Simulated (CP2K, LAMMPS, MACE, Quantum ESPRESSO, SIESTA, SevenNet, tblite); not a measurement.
# Pressure against volume in a static frame of ionic liquid Pyr13+ BF4- from 450 K (128 atoms), MACE MP-0b2 small

Density of this cell: 1.16 g/cm³. The cell holds 128 atoms: 32 C, 4 N, 72 H, 4 B and 16 F. Its edges and angles: a = 10.731 Å, b = 10.731 Å, c = 10.731 Å, α = 90.0°, β = 90.0°, γ = 90.0°. 4 Pyr13+, 4 BF4- placed at random, at 1.16 g/cm³; overlaps pushed apart, then 10 ps at 700 K with stiff harmonic cages for PF6 and BF4 with UFF radii; MMFF94 bonds, angles, torsions, charges and radii (Halgren, J. Comput. Chem. 17, 490 (1996)) in harmonic and 12-6 forms; charges of ions scaled by 0.8. Snapshot after 30 ps at 450 K and fixed volume. Then the atoms were relaxed with SevenNet 0 in the fixed cell.

Calculated with MACE MP-0b2 small: MACE MP-0b2 small, trained on PBE(+U) plane-wave data, no dispersion term. The unchanged cell has V0 = 9.6531 Å³ an atom and P0 = 0.332 GPa. It is scaled evenly, and SevenNet 0 relaxes the atoms at each volume before the single point.

```
volume (Å³/atom)  pressure (GPa)
          9.0739           1.024
          9.3635          0.6728
          9.9427               ?
          10.232         -0.1452
```

Task: Fit a second-order expansion in ln V to the rows given and interpolate to the withheld row.

**Working.**

To second order in u = ln(V/V0), P = P0 − B u + ½ B B′ u², with B the bulk modulus at V0 and B′ its pressure derivative. So v = (P − P0)/u is a line in u, with intercept −B and slope ½ B B′.

| u | v (GPa) |
| --- | --- |
| -0.0618754 | -11.1741 |
| -0.0304592 | -11.1822 |
| 0.0582689 | -8.19305 |

With n = 3: mean u = -0.0113552, mean v = -10.1831, Σ(u − ū)² = 0.0077648, Σ(u − ū)(v − v̄) = 0.20771. Slope b = 0.20771 / 0.0077648 = 26.750; intercept a = v̄ − b ū = -9.8793.

So B = 9.88 GPa and B′ = 2b/B = 5.4. At the withheld volume u = 0.02956, v = a + b u = -9.089 GPa, and P = P0 + u v.

Prediction at 9.9427: 0.06355 GPa. The run gave 0.0157 GPa, so the fit is high by 0.048 GPa (4.1 % of the range of the table).

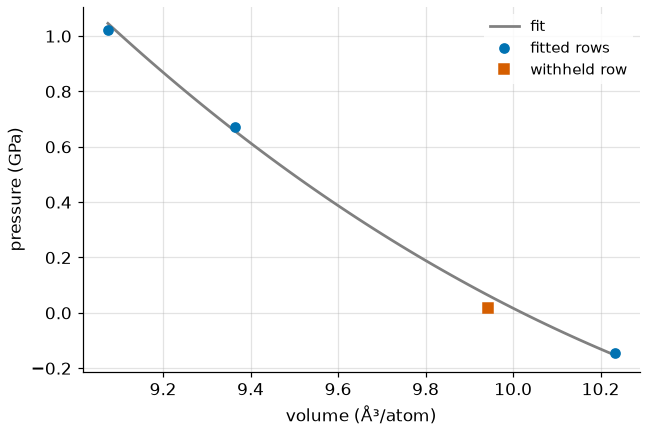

The fit, the rows that it rests on and the withheld row.

B′ = 5.4 rests on three points, and the miss at the fourth puts it in doubt. Among the rows given, the largest miss of the fit is at 9.0739, by 0.022 GPa (1.9 % of the range of the table).

Limits: Static cells at zero temperature, with the cell shape held. The atoms follow SevenNet 0, not this level's own minimum.

Measured cost of this study's runs, whether or not they are used above (BH18C8NF4, 128 atoms), on shared hosts:

| program | run | level | k-mesh | basis | hardware | runs | wall time |
| --- | --- | --- | --- | --- | --- | --- | --- |
| Quantum ESPRESSO's pw.x | SCF | PBE+D3(BJ) | 1×1×1 | – | 4 MPI ranks of Arm Neoverse V1 | 5 | 87 s to 1.8 min each |

[Logs are printed without paths, hosts, clocks, repeated set-up lines and the standing remarks that a program may print on its own settings, such as how far it seeks lower states.]

[Hosts, paths, dates, database ids (printed as entryN), source tags and the programs' standing remarks are cut or masked in the printed files.]

[The MMFF94 radii named for the starting cell were scaled by 0.96; in molecules described by MMFF94, hydrogen bound to N, O or S took a small fixed 12-6 site in their place.]

[This study's Quantum ESPRESSO runs used version 7.5.]
